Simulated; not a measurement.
# X-ray emission from the valence band of Bi₂Se₃ monolayer stretched by 2 %

Bi₂Se₃ monolayer stretched by 2 %, with a = 4.226 Å in the plane. A PBEsol calculation by the program (a plane-wave cutoff of 420 eV and 6 × 6 × 1 k-points). Each emission line was made from the density of states around the emitting atom, broadened by 0.8 eV (Gaussian, full width) and by the core hole's lifetime, without transition matrix elements; energies count from the valence-band top, not from the core level.

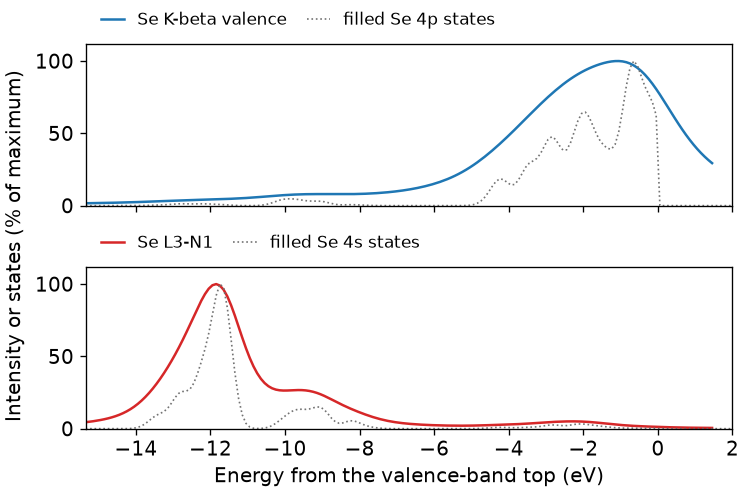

Maxima of at least 15 % of a line's height: Se K-beta valence at −1.1 eV; Se L3-N1 at −11.9 eV. Each line shows only some of the states around its own atom: Se K-beta valence the p states of Se; Se L3-N1 the s states of Se.

Spin–orbit coupling is left out. It splits the 6p states of Bi by over 1 eV, so the real states there look different.

Measured cost: 8.4 s on 4 threads of AMD EPYC 7B13 (Zen 3), shared host (SCF, states at listed k-points and DOS, PBEsol, Bi2Se3, 5 atoms, k-mesh 6×6×1, cutoff 420 eV).
